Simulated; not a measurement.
# LiBr: density of states around the gap, and what it means for S

LiBr, cubic, space group Fm3̄m (No. 225), a = 5.501 Å. Bands from Quantum ESPRESSO (PBE, 18 × 18 × 18 k-points) were interpolated to a fine mesh. Transport follows from them with one relaxation time τ for all states and with bands that stay as they are when carriers are added.

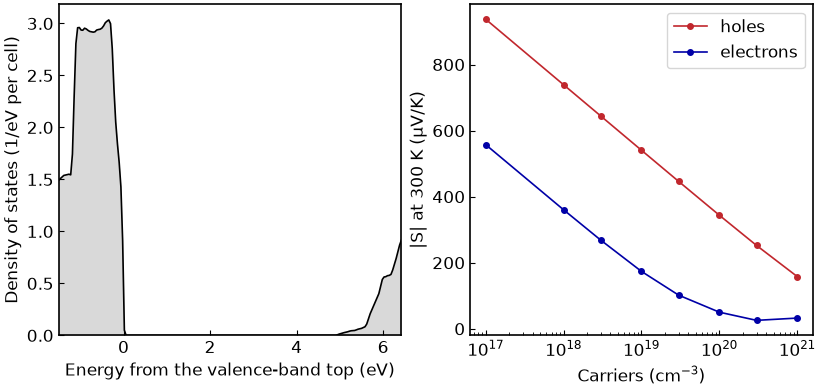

The computed gap is 4.93 eV; gaps from PBE are as a rule too small. Within 0.3 eV of the edges of the gap the cell has 0.59 states below and 0.0073 above, both spins counted. Where an edge holds more states, the same number of carriers leaves the Fermi level further out of the band, so |S| is larger for holes: 344 against 50 µV/K for electrons at 10²⁰ cm⁻³. A crystal with so wide a gap can hardly be doped like this; the curves show what its bands alone would give. The bands have no spin–orbit coupling, which in a crystal with Br shifts and splits the band edges somewhat.

Measured cost of this study's runs, whether or not they are used above (Quantum ESPRESSO's pw.x, LiBr, 2 atoms), all on 4 MPI ranks of Intel Xeon Platinum 8259CL at 2.50GHz (Skylake/Cascade Lake), shared host:

| run | level | k-mesh | cutoff | dense mesh | runs | wall time |
| --- | --- | --- | --- | --- | --- | --- |
| SCF | PBE | 8×8×8 | 74 Ry | – | 1 | 5.4 s |
| states at fixed density | PBE | 18×18×18 | 74 Ry | 18×18×18 | 1 | 26 s |
| bands at fixed density | PBE | – | 74 Ry | – | 9 | 2.3 to 26 s each |
| SCF | PBE | 6×6×6 | 74 Ry | – | 6 | 3.1 to 5.5 s each |
| SCF | PBE, spin-orbit | 8×8×8 | 74 Ry | – | 1 | 18 s |
| states at fixed density | PBE, spin-orbit | 16×16×16 | 74 Ry | 16×16×16 | 1 | 85 s |
| bands at fixed density | PBE, spin-orbit | – | 74 Ry | – | 1 | 2 min |
| SCF | PBE | 8×8×8 | 60 Ry | – | 1 | 7.3 s |
| states at fixed density | PBE | 18×18×18 | 60 Ry | 18×18×18 | 1 | 24 s |
| bands at fixed density | PBE | – | 60 Ry | – | 3 | 4.2 to 22 s each |

Each time is that of one step. Some steps read the files of earlier runs, which need not all be listed here.

[This study's Quantum ESPRESSO runs used version 7.5.]
